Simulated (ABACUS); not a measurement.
## Band-structure run, with input and output: PbO (part 1 of 2)

PbO (P4/nmm, 4 atoms in the cell), computed with Kohn-Sham DFT of a periodic cell, r2SCAN, SG15 ONCV 1.2 PBE, no spin polarisation (ABACUS 3.10.1).

The structure derives from an entry of the Crystallography Open Database. It belongs to a series of runs on one base structure; here: bands on the converged density.

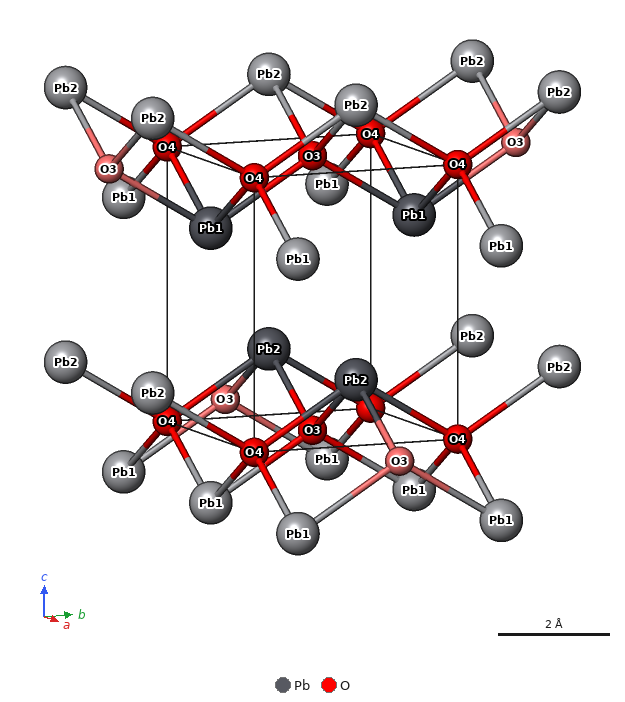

Fig. 1: The structure as given in the input (ball-and-stick view of the cell of the calculation, seen slightly off an axis; neighbours outside the cell are drawn fainter; atoms are numbered from 1 in the order of the input). An atom can appear more than once, as a periodic image.

The input
```
INPUT_PARAMETERS
suffix              PbO
calculation         nscf
basis_type          pw
pseudo_dir          ./
symmetry            -1
dft_functional      MGGA_X_R2SCAN+MGGA_C_R2SCAN
ecutwfc             97.0
pseudo_rcut         7
nspin               1
nbands              30
ks_solver           dav
smearing_method     fd
smearing_sigma      0.00367493
scf_thr             1e-08
scf_nmax            100
mixing_type         broyden
mixing_beta         0.7
mixing_tau          1
init_chg            file
pw_diag_thr         1e-07
out_band            1
kpar                4
```

File STRU
```
ATOMIC_SPECIES
Pb 207.2000 Pb_ONCV_PBE-1.2.upf
O 15.9990 O_ONCV_PBE-1.2.upf

LATTICE_CONSTANT
1.8897261246

LATTICE_VECTORS
3.9900000000 0.0000000000 0.0000000000
0.0000000000 3.9900000000 0.0000000000
0.0000000000 0.0000000000 5.0100000000

ATOMIC_POSITIONS
Cartesian

Pb
0.0
2
1.9950000000 0.0000000000 3.8076000000 1 1 1
0.0000000000 1.9950000000 1.2024000000 1 1 1

O
0.0
2
1.9950000000 1.9950000000 0.0000000000 1 1 1
0.0000000000 0.0000000000 0.0000000000 1 1 1
```

File KPT
```
K_POINTS
12
Line
0.00000000 0.00000000 0.00000000 10 // G
0.00000000 0.50000000 0.00000000 10 // X
0.50000000 0.50000000 0.00000000 10 // M
0.00000000 0.00000000 0.00000000 10 // G
0.00000000 0.00000000 0.50000000 10 // Z
0.00000000 0.50000000 0.50000000 10 // R
0.50000000 0.50000000 0.50000000 10 // A
0.00000000 0.00000000 0.50000000 1 // Z
0.00000000 0.50000000 0.00000000 10 // X
0.00000000 0.50000000 0.50000000 1 // R
0.50000000 0.50000000 0.00000000 10 // M
0.50000000 0.50000000 0.50000000 1 // A
```

Launched with:
```bash
OMP_NUM_THREADS=1 mpirun -np 4 abacus > log
```

Log
```
ABACUS v3.10.1

               Atomic-orbital Based Ab-initio Computation at UStc

 ------------------------------------------------------------------------------------

 READING GENERAL INFORMATION
                           global_out_dir = OUT.PbO/
                           global_in_card = INPUT
                               pseudo_dir = ./
                              orbital_dir =
                                    DSIZE = 4
                                    GSIZE = 1

 READING UNITCELL INFORMATION
                                    ntype = 2
                  lattice constant (Bohr) = 1.88973
              lattice constant (Angstrom) = 1

 READING ATOM TYPE 1
                               atom label = Pb
                      L=0, number of zeta = 1
                      L=1, number of zeta = 1
                      L=2, number of zeta = 1
             number of atom for this type = 2

 READING ATOM TYPE 2
                               atom label = O
                      L=0, number of zeta = 1
                      L=1, number of zeta = 1
                      L=2, number of zeta = 1
             number of atom for this type = 2

                        TOTAL ATOM NUMBER = 4
CARTESIAN COORDINATES ( UNIT =       1.889726124600 Bohr ).
    atom                   x                   y                   z     mag                  vx                  vy                  vz
tauc_Pb1            1.9950000000        0.0000000000        3.8076000000  0.0000        0.0000000000        0.0000000000        0.0000000000
tauc_Pb2            0.0000000000        1.9950000000        1.2024000000  0.0000        0.0000000000        0.0000000000        0.0000000000
tauc_O1            1.9950000000        1.9950000000        0.0000000000  0.0000        0.0000000000        0.0000000000        0.0000000000
tauc_O2            0.0000000000        0.0000000000        0.0000000000  0.0000        0.0000000000        0.0000000000        0.0000000000

                          Volume (Bohr^3) = 538.245
                             Volume (A^3) = 79.7596

 Lattice vectors: (Cartesian coordinate: in unit of a_0)
                +3.99                  +0                  +0
                   +0               +3.99                  +0
                   +0                  +0               +5.01
 Reciprocal vectors: (Cartesian coordinate: in unit of 2 pi/a_0)
            +0.250627                  -0                  +0
                   -0           +0.250627                  -0
                   +0                  -0           +0.199601
 The esolver type has been set to : ksdft_pw

                PAO radial cut off (Bohr) = 7

 Read in pseudopotential file is Pb_ONCV_PBE-1.2.upf
                     pseudopotential type = NC
          exchange-correlation functional = PBE
                 nonlocal core correction = 0
                        valence electrons = 14
                                     lmax = 3
                           number of zeta = 0
                     number of projectors = 8
                           L of projector = 0
                           L of projector = 0
                           L of projector = 1
                           L of projector = 1
                           L of projector = 2
                           L of projector = 2
                           L of projector = 3
                           L of projector = 3
 XC functional updated to : MGGA_X_R2SCAN+MGGA_C_R2SCAN
          exchange-correlation functional = MGGA_X_R2SCAN+MGGA_C_R2SCAN
                PAO radial cut off (Bohr) = 7

 Read in pseudopotential file is O_ONCV_PBE-1.2.upf
                     pseudopotential type = NC
          exchange-correlation functional = PBE
                 nonlocal core correction = 0
                        valence electrons = 6
                                     lmax = 1
                           number of zeta = 0
                     number of projectors = 4
                           L of projector = 0
                           L of projector = 0
                           L of projector = 1
                           L of projector = 1
 XC functional updated to : MGGA_X_R2SCAN+MGGA_C_R2SCAN
          exchange-correlation functional = MGGA_X_R2SCAN+MGGA_C_R2SCAN
     initial pseudo atomic orbital number = 0

 SETUP THE ELECTRONS NUMBER
            electron number of element Pb = 14
      total electron number of element Pb = 28
             electron number of element O = 6
       total electron number of element O = 12
            AUTOSET number of electrons:  = 40
                           occupied bands = 20
                                   NBANDS = 30
                                   NLOCAL = 36

%%%%%%%%%%%%%%%%%%%%%%%%%%%%%%%%%%%%%%%%%%%%%%%%%%%%%%%%%%%%%%%%%%%%%%%%%%%%%%%%%%%%%%%%%%%%%%%%%%%%%%%%%%
 Warning: the number of valence electrons in pseudopotential > 4 for Pb: [Xe] 4f14 5d10 6s2 6p2
 Pseudopotentials with additional electrons can yield (more) accurate outcomes, but may be less efficient.
 If you're confident that your chosen pseudopotential is appropriate, you can safely ignore this warning.
%%%%%%%%%%%%%%%%%%%%%%%%%%%%%%%%%%%%%%%%%%%%%%%%%%%%%%%%%%%%%%%%%%%%%%%%%%%%%%%%%%%%%%%%%%%%%%%%%%%%%%%%%%

 SETUP THE PLANE WAVE BASIS
 energy cutoff for charge/potential (unit:Ry) = 388
            fft grid for charge/potential = [ 48, 48, 60 ]
                        fft grid division = [ 1, 1, 1 ]
        big fft grid for charge/potential = [ 48, 48, 60 ]
                                     nbxx = 138240
                                     nrxx = 138240

 SETUP PLANE WAVES FOR CHARGE/POTENTIAL
                    number of plane waves = 69487
                         number of sticks = 1757

 PARALLEL PW FOR CHARGE/POTENTIAL
     PROC   COLUMNS(POT)             PW
        1           1757          69487
 --------------- sum -------------------
        1           1757          69487
                            number of |g| = 4106
                                  max |g| = 35.0969
                                  min |g| = 0

----------- Double Check Mixing Parameters Begin ------------
mixing_type: broyden
mixing_beta: 0.7
mixing_gg0: 1
mixing_gg0_min: 0.1
mixing_ndim: 8
----------- Double Check Mixing Parameters End ------------

 SETUP K-POINTS
                                    nspin = 1
                                   nkstot = 93
K-POINTS DIRECT COORDINATES
 KPOINTS    DIRECT_X    DIRECT_Y    DIRECT_Z  WEIGHT
       1  0.00000000  0.00000000  0.00000000  1.0000
       2  0.00000000  0.05000000  0.00000000  1.0000
       3  0.00000000  0.10000000  0.00000000  1.0000
       4  0.00000000  0.15000000  0.00000000  1.0000
       5  0.00000000  0.20000000  0.00000000  1.0000
       6  0.00000000  0.25000000  0.00000000  1.0000
       7  0.00000000  0.30000000  0.00000000  1.0000
       8  0.00000000  0.35000000  0.00000000  1.0000
       9  0.00000000  0.40000000  0.00000000  1.0000
      10  0.00000000  0.45000000  0.00000000  1.0000
      11  0.00000000  0.50000000  0.00000000  1.0000
      12  0.05000000  0.50000000  0.00000000  1.0000
      13  0.10000000  0.50000000  0.00000000  1.0000
      14  0.15000000  0.50000000  0.00000000  1.0000
      15  0.20000000  0.50000000  0.00000000  1.0000
      16  0.25000000  0.50000000  0.00000000  1.0000
      17  0.30000000  0.50000000  0.00000000  1.0000
      18  0.35000000  0.50000000  0.00000000  1.0000
      19  0.40000000  0.50000000  0.00000000  1.0000
      20  0.45000000  0.50000000  0.00000000  1.0000
      21  0.50000000  0.50000000  0.00000000  1.0000
      22  0.45000000  0.45000000  0.00000000  1.0000
      23  0.40000000  0.40000000  0.00000000  1.0000
      24  0.35000000  0.35000000  0.00000000  1.0000
      25  0.30000000  0.30000000  0.00000000  1.0000
      26  0.25000000  0.25000000  0.00000000  1.0000
      27  0.20000000  0.20000000  0.00000000  1.0000
      28  0.15000000  0.15000000  0.00000000  1.0000
      29  0.10000000  0.10000000  0.00000000  1.0000
      30  0.05000000  0.05000000  0.00000000  1.0000
[... 63 further k points ...]

           k-point number in this process = 24
       minimum distributed K point number = 23

[... K-POINTS CARTESIAN COORDINATES: 24 rows ...]

[... K-POINTS DIRECT COORDINATES: 24 rows ...]

 SETUP PLANE WAVES FOR WAVE FUNCTIONS
     energy cutoff for wavefunc (unit:Ry) = 97
              fft grid for wave functions = [ 48, 48, 60 ]
                    number of plane waves = 10351
                         number of sticks = 489

 PARALLEL PW FOR WAVE FUNCTIONS
     PROC   COLUMNS(POT)             PW
        1            489          10351
 --------------- sum -------------------
        1            489          10351

 SETUP NONLOCAL PSEUDOPOTENTIALS IN PLANE WAVE BASIS
 Pb non-local projectors:
 projector 1 L=0
 projector 2 L=0
 projector 3 L=1
 projector 4 L=1
 projector 5 L=2
 projector 6 L=2
 projector 7 L=3
 projector 8 L=3
 O non-local projectors:
 projector 1 L=0
 projector 2 L=0
 projector 3 L=1
 projector 4 L=1
      TOTAL NUMBER OF NONLOCAL PROJECTORS = 80

 Init Non-Local PseudoPotential table :
 Init Non-Local-Pseudopotential done.

                                     npwx = 8721

 -------------------------------------------
 NONSELF-CONSISTENT
 -------------------------------------------
                                 init_chg = file
 try to read charge from file
 Read in the charge density: OUT.PbO//PbO-CHARGE-DENSITY.restart
 try to read kinetic energy density from file
 Read in the kinetic energy density: OUT.PbO//PbO-TAU-DENSITY.restart

 PW ALGORITHM --------------- ION=   1  ELEC=   1--------------------------------

 k(1/93) Iter steps (avg)=23 threshold=1e-07

 k(2/93) Iter steps (avg)=24 threshold=1e-07

 k(3/93) Iter steps (avg)=23 threshold=1e-07

 k(4/93) Iter steps (avg)=24 threshold=1e-07
 k(5/93) Iter steps (avg)=20 threshold=1e-07
 k(6/93) Iter steps (avg)=20 threshold=1e-07
 k(7/93) Iter steps (avg)=19 threshold=1e-07

 k(8/93) Iter steps (avg)=18 threshold=1e-07
 k(9/93) Iter steps (avg)=21 threshold=1e-07
 k(10/93) Iter steps (avg)=20 threshold=1e-07
```
